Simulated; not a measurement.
Single-point calculation of MgCdBr2

MgCdBr2 (8 atoms in the cell), computed with DFT, PBE, dispersion d3bj, plane waves, PAW, no spin polarisation.

The structure derives from a Materials Project entry.

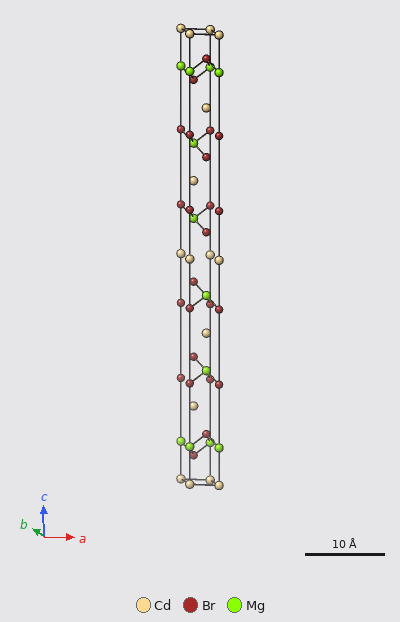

*The structure as given in the input (ball-and-stick view of the cell 3 times as large as that of the calculation, set on its symmetry axes, seen slightly off an axis).*

## Input
```yaml
crystal:
  lattice:
    - [1.907819931, 1.1014803508, 19.4198682799]
    - [-1.907819931, 1.1014803508, 19.4198682799]
    - [0.0, -2.2029607015, 19.4198682799]
  atoms:
    - { symbol: Cd, position: [0.0, 0.0, 0.0] }
    - { symbol: Cd, position: [0.5, 0.5, 0.5] }
    - { symbol: Br, position: [0.2239839319, 0.2239839319, 0.2239839319] }
    - { symbol: Br, position: [0.7760160681, 0.7760160681, 0.7760160681] }
    - { symbol: Br, position: [0.6092648451, 0.6092648451, 0.6092648451] }
    - { symbol: Br, position: [0.3907351549, 0.3907351549, 0.3907351549] }
    - { symbol: Mg, position: [0.0834117856, 0.0834117856, 0.0834117856] }
    - { symbol: Mg, position: [0.9165882144, 0.9165882144, 0.9165882144] }
basis:
  ecutwfc: 420
  ecutrho_ratio: 6
kpoints:
  mp_grid: { grid: [6, 6, 6] }
hamiltonian:
  xc: pbe
  dispersion: d3bj
scf:
  occupations: { method: gaussian, width: 0.005 }
output:
  forces: true
  eigenvalues: true
  stress: true
```

Run on 2 threads of Arm Neoverse V1, 24 GiB of memory available, shared host.

Run as:
```bash
dft run input.yaml --threads 2 --pin off --max-ram 5120MiB --backend cpu --events-out ev --progress --plain --runs-dir out
```

## The program's output
```
basis.fft_grid_basis auto: the FFT boxes are laid along the combinations [[1, 0, -1], [0, 1, -1], [0, 0, 1]] of the cell's own vectors, 3.816, 3.816 and 19.544 Å long. The dense box has 32×32×160 points. Along the cell's own vectors, as sized, it would have 160×160×160, 25.00 times as many. Of the 12 symmetry operations that the crystal satisfies within crystal.symmetry.tolerance (time reversal apart; of a slab, those that keep its plane) the dense box along the cell's own vectors carries 12, and the one as laid loses 8 of those. basis.fft_grid_basis: typed keeps the cell's own vectors: state it where this run's energies or levels are differenced outside the engine with another run's, or held beside a run that keeps those vectors.
Engine: dft, aarch64-unknown-linux-gnu
Pseudopotentials: kind: paw
Pseudopotential: Cd, paw, valence charge 20, recommended cutoff 420 eV (normal), Cd.paw
Pseudopotential: Br, paw, valence charge 7, recommended cutoff 420 eV (normal), Br.paw
Pseudopotential: Mg, paw, valence charge 10, recommended cutoff 420 eV (normal), Mg.paw
Functional definition: PBE
  parameter kappa = 0.804
  parameter beta = 0.06672455060314922
  exchange = pbe_x(kappa = kappa, mu = beta*pi^2/3)
  correlation = pbe_c(beta = beta)
Crystal: 8 atoms, lattice volume = 244.857 Å³
Basis set: ecut = 420 eV, 4787 PW (Γ), FFT grids on a1−a3, a2−a3, a3, exchange–correlation on 64×64×320 points (8 copies of the dense FFT grid, shifted against one another)
Bands: 53, of which v1, the nominal top of the filled ones, is band 44 counted from 1 (43 counted from 0)
Symmetry: 12 space group operations
Space group: R-3m (ITA 166), of the structure as read, at distance tolerance 6.3e-5 Å
k-points: 32 of 216
Non-local potential: Cd, projectors of the file, l = 0: 3, l = 1: 2, l = 2: 2, l = 3: 1
Non-local potential: Br, projectors of the file, l = 0: 2, l = 1: 2, l = 2: 2
Non-local potential: Mg, projectors of the file, l = 0: 3, l = 1: 2, l = 2: 1
PAW form: soft (Blöchl's): semilocal exchange-correlation on the pseudo side does not see the compensation charge
PAW one-centre angular grid: Cd, 590 points (default); XC on 64 Gauss nodes
PAW one-centre angular grid: Br, 110 points (default); XC on 64 Gauss nodes
PAW one-centre angular grid: Mg, 110 points (default); XC on 64 Gauss nodes
Initial density: superposition of atomic densities (neutral atoms: chi_scale 0, normalization atom), corrected by the library's trained network
Initial wavefunctions: pseudopotential atomic-orbital guess
Functional: x = pbe(κ = 0.804, μ = 0.2195149727645171), c = pbe(β = 0.06672455060314922)
SCF iter   1: F=—  HF=-31499.429357 eV  |F-HF|=—  |Δ(HF+E_count)|=         —  Δρ=1.58e-3  dr2=4.53e-2  ethr=1.77e-3  ⟨swp⟩=8.8  Hψ=7160  notcnv=0
preconditioner: auto → Resta (q_TF=auto, 2.300 Å⁻¹)  ε∞=3.7  [insulator: Δε(μ)=0.970 eV  Ē_g=10.739 eV  σ=0.005 eV  W_gap=1.00  n_scr=62 (ndim 8)  ℏωp=17.8 eV  f_vac=0.052  D(μ)=0.00/eV (n_scr^D=0)  ε∞_Penn≈3.7]
SCF iter   2: F=—  HF=-31499.424256 eV  |F-HF|=—  |Δ(HF+E_count)|=   5.10e-3  Δρ=1.00e-3  dr2=1.07e-2  ethr=5.15e-5  ⟨swp⟩=2.7  Hψ=2923  notcnv=0  defer=121
SCF iter   3: F=—  HF=-31499.421091 eV  |F-HF|=—  |Δ(HF+E_count)|=   3.17e-3  Δρ=3.90e-4  dr2=1.73e-3  ethr=1.21e-5  ⟨swp⟩=2.9  Hψ=2296  notcnv=0  defer=89
automatic band count: iteration 3 solves 52 bands in place of 53: the levels show a gap, and the empty bands left out lie too high to hold charge; the band table lists the bands solved (type scf.n_extra_bands for more)
SCF iter   4: F=—  HF=-31499.420682 eV  |F-HF|=—  |Δ(HF+E_count)|=   4.09e-4  Δρ=1.38e-4  dr2=9.57e-5  ethr=1.97e-6  ⟨swp⟩=3.1  Hψ=2354  notcnv=0  defer=89
SCF iter   5: F=—  HF=-31499.420770 eV  |F-HF|=—  |Δ(HF+E_count)|=   8.78e-5  Δρ=7.24e-5  dr2=9.41e-6  ethr=1.09e-7  ⟨swp⟩=2.0  Hψ=2635  notcnv=0  defer=89
SCF iter   6: F=—  HF=-31499.420770 eV  |F-HF|=—  |Δ(HF+E_count)|=   5.21e-7  Δρ=2.22e-5  dr2=1.83e-6  ethr=1.07e-8  ⟨swp⟩=2.0  Hψ=2959  notcnv=0  defer=89
SCF iter   7: F=-31499.420771 eV  HF=-31499.420771 eV  |F-HF|=1.20e-8  |Δ(HF+E_count)|=   6.39e-7  Δρ=5.88e-6  dr2=8.28e-8  ethr=1.14e-10  ⟨swp⟩=11.3  Hψ=8562  notcnv=0
WARN: dispersion: an atom stands within reach of a switch of its C6 between two reference coordination numbers of its element: through that C6 alone, e_disp changes by 0.025 eV or more while the distances to its neighbours run over a stretch of 0.05 Å that contains this geometry (sites counted from 0 in the run's list of atoms or, in a supercell that it derives, in that cell's: here a list of 8) — site 0 (Cd): coordination number 0.812 (about 0.68 to 0.94 with every neighbour 0.05 Å farther or nearer), switch near 0.977 between the references 0.000 (weight 0.93) and 1.954 (weight 0.07), e_disp changing by some 0.05 eV; site 1 (Cd): coordination number 0.812 (about 0.68 to 0.94 with every neighbour 0.05 Å farther or nearer), switch near 0.977 between the references 0.000 (weight 0.93) and 1.954 (weight 0.07), e_disp changing by some 0.05 eV; some 0.10 eV in sum. This is how the published method behaves, and the energy and the forces stay consistent. Where you compare this geometry's total energy with another's, compare their components.e_disp too, and, where the geometries are yours to choose, keep both on one side of the switch, which a site's coordination number tells: a relaxation that ends in reach of it can search the other side under relax.adjacent_minimum: search, except where no move that the cell, the constraints and the symmetry allow carries the atom there
SCF 1 converged in 7 iterations: F = -31499.420771 eV  dr2 = 8.28e-8
  greatest PAW one-centre occupation: 1.000 electrons in one spin orbital (limit 2), on the Cd atom at site 0 (counted from 0), in its partial waves of l = 0
```

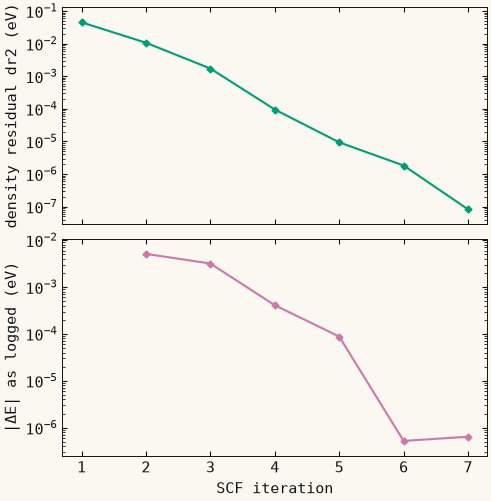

*Convergence of the self-consistent field: density residual dr2 and size of the energy change against the SCF iteration.*

The residual falls at every step.

```
SCF converged after 7 iterations
Free energy (F): -31499.420771 eV
Harris-Foulkes:  -31499.420771 eV  (|F-HF|=1.20e-8)
Internal energy: -31499.420771 eV  (E = F + TS)
E sigma→0 (E₀):  -31499.420771 eV
Fermi energy:    5.974688 eV
--- Per-component energies (eV) ---
  E_band       = -1914.642397
  E_kinetic    = 1698.765671
  E_local      = -13004.640371  (includes V_loc(G=0)·N_el)
  E_nonlocal   = 536.164284
  E_hartree    = 5486.239654
  E_xc         = -1469.167234
  E_vxc        = -931.533594  (∫ρ·V_xc dr)
  E_paw        = -17738.736274  (= ΣΔE_a)
  E_vpaw       = -1185.854386  (= ΣTr[D̂ρ^β])
  E_aug_tail   = 0.000002  (compensation charges beyond the density's cutoff)
  E_ewald      = -7005.720956
  E_disp       = -2.325546  (pairwise vdW)
  E_smearing   = -0.000000  (= −TS)
  E_closure    = -0.000000  (closes the sum)
  Σ components = -31499.420771   (vs F -31499.420771, Δ=0.00e0)
--- Forces (eV/Å), atoms counted from 1 ---
  atom   1  Cd     0.00000000    -0.00000000     0.00000000
  atom   2  Cd     0.00000000    -0.00000000     0.00000000
  atom   3  Br     0.00000000    -0.00000000    -0.00354496
  atom   4  Br     0.00000000     0.00000000     0.00354496
  atom   5  Br     0.00000000    -0.00000000    -0.01684532
  atom   6  Br     0.00000000     0.00000000     0.01684532
  atom   7  Mg     0.00000000    -0.00000000    -0.01590609
  atom   8  Mg     0.00000000     0.00000000     0.01590609
  max |Σ_I F_I| component: 6.94e-18 eV/Å
--- Stress (GPa, compression-positive) ---
       -0.033026       0.000000      -0.000000
        0.000000      -0.033026       0.000000
       -0.000000       0.000000       0.089522
  P = ⅓ Tr σ = 0.0078 GPa (0.078 kbar)
--- Band table (eV; the first three rows and the last of 32) ---
  k-point 0: bands = ["-96.1892", "-96.1698", "-71.8922", "-71.8922", "-57.2635", "-57.2445", "-57.2381", "-57.2381", "-57.2184", "-57.2184", "-38.6467", "-38.6467", "-38.6449", "-38.6449", "-38.6449", "-38.6449", "-11.3688", "-11.3683", "-10.8558", "-10.8551", "-2.1743", "-2.1556", "-2.0945", "-2.0945", "-2.0745", "-2.0745", "-2.0051", "-2.0051", "-1.9858", "-1.9858", "-0.7633", "-0.6849", "1.0267", "1.5774", "1.9515", "1.9515", "1.9526", "1.9526", "2.2293", "2.2700", "2.2700", "2.2712", "2.2712", "2.9496", "6.4366", "7.6072", "7.7158", "8.4254", "8.8109", "9.1830", "11.2752", "11.2752"]
  k-point 1: bands = ["-96.1892", "-96.1698", "-71.8922", "-71.8922", "-57.2634", "-57.2444", "-57.2384", "-57.2382", "-57.2187", "-57.2185", "-38.6465", "-38.6465", "-38.6456", "-38.6456", "-38.6451", "-38.6451", "-11.2417", "-11.2413", "-10.7861", "-10.7856", "-2.1513", "-2.1325", "-2.0972", "-2.0775", "-2.0469", "-2.0391", "-2.0269", "-2.0196", "-2.0119", "-1.9926", "-0.6120", "-0.5534", "0.8366", "0.9499", "1.3904", "1.4321", "1.5891", "1.7139", "1.7148", "1.8024", "2.1741", "2.1751", "2.7440", "3.0955", "7.2843", "8.0238", "8.3660", "9.0528", "9.4971", "9.5191", "10.6202", "10.8894"]
  k-point 2: bands = ["-96.1892", "-96.1698", "-71.8921", "-71.8921", "-57.2634", "-57.2444", "-57.2391", "-57.2384", "-57.2194", "-57.2187", "-38.6472", "-38.6472", "-38.6463", "-38.6463", "-38.6454", "-38.6454", "-10.9503", "-10.9501", "-10.6573", "-10.6571", "-2.1772", "-2.1576", "-2.1028", "-2.0833", "-2.0399", "-2.0255", "-2.0211", "-2.0062", "-1.9491", "-1.9291", "-0.6867", "-0.6786", "-0.1815", "-0.1715", "0.7694", "0.8418", "1.3372", "1.3378", "1.6625", "1.7485", "1.9468", "1.9477", "3.7757", "3.8005", "7.9121", "8.0148", "8.4025", "8.6513", "8.6908", "8.8530", "9.7728", "10.0346"]
  k-point 31: bands = ["-96.1892", "-96.1698", "-71.8922", "-71.8922", "-57.2635", "-57.2445", "-57.2381", "-57.2381", "-57.2184", "-57.2184", "-38.6467", "-38.6467", "-38.6449", "-38.6449", "-38.6449", "-38.6449", "-11.3685", "-11.3685", "-10.8554", "-10.8554", "-2.1742", "-2.1557", "-2.0945", "-2.0945", "-2.0745", "-2.0745", "-2.0051", "-2.0051", "-1.9858", "-1.9858", "-0.7270", "-0.7253", "1.2394", "1.2451", "1.9520", "1.9520", "1.9521", "1.9521", "2.2706", "2.2706", "2.2707", "2.2707", "2.6386", "2.6465", "6.8340", "6.8394", "8.2856", "8.2930", "8.9558", "8.9842", "11.2762", "11.2762"]
```

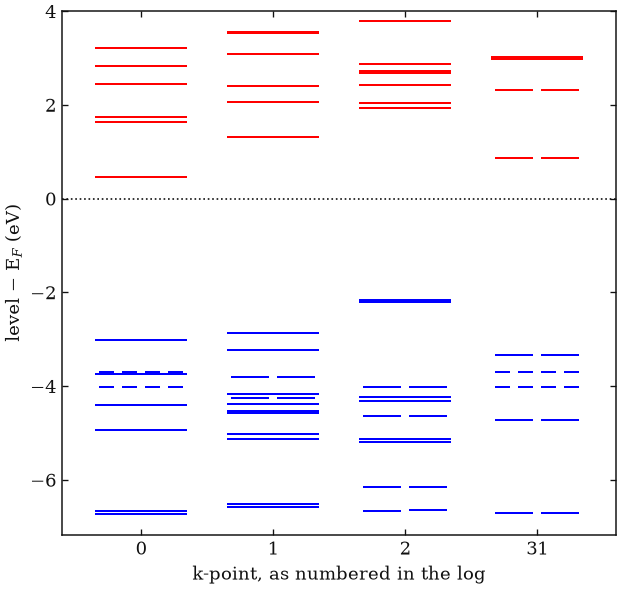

*Kohn–Sham levels near the Fermi level (dotted) at the few k-points that the log prints; levels within 0.02 eV of each other stand side by side.*

Among these points the highest filled and lowest empty levels are 2.64 eV apart; the gap on the full mesh, 0.92 eV, has an edge at a point that isn't printed.

## Key numbers

```json
{"quantity": "outcome", "value": "converged"}
{"quantity": "space group (tolerance 0.01 Å)", "value": "R-3m (166)"}
{"quantity": "electrons treated", "value": "88"}
{"quantity": "free energy", "value": "−31499.4208 eV"}
{"quantity": "Fermi energy", "value": "5.975 eV"}
{"quantity": "gap on the k-point mesh", "value": "0.92 eV"}
{"quantity": "pressure", "value": "0.01 GPa"}
{"quantity": "largest force (length of the vector)", "value": "0.017 eV/Å"}
{"quantity": "wall time", "value": "11 s (CPU time 22 s)"}
{"quantity": "peak memory", "value": "0.73 GiB"}
```

Settings chosen away from the usual ones: scf.occupations.width set to 0.005 (from 0.02); basis.ecutrho_ratio set to 6.
